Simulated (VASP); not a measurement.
# WSe₂: electron bands, by element

WSe₂ in the hexagonal space group P6₃/mmc, a = 3.298 Å and c = 13.077 Å. A TB-mBJ calculation by VASP (8 × 8 × 2 k-points). The size of the dots shows how much of each state lies on each element, as shares of the weight projected on atoms.

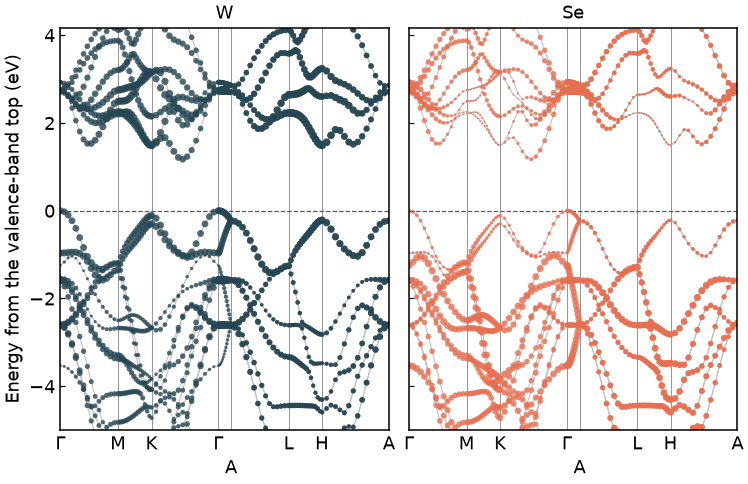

At the valence-band top, at Γ, 76 % of the weight lies on W and 24 % on Se. At the conduction-band bottom, between K and Γ (about 47 % of the way from K), 73 % of the weight lies on W and 27 % on Se. Along this path the valence-band top lies at Γ and the conduction-band bottom between K and Γ (about 47 % of the way from K). The gap between them is 1.17 eV and indirect; the smallest vertical gap is 1.60 eV, at K. Spin–orbit coupling is left out; with W in the crystal it would split and shift some of these bands, gaps included.

Measured cost: 1.9 min on 4 MPI ranks of AMD EPYC 9R14 (Zen 4), shared host (VASP, SCF and bands, TB-mBJ, WSe2, 6 atoms, k-mesh 8×8×2, cutoff 400 eV).
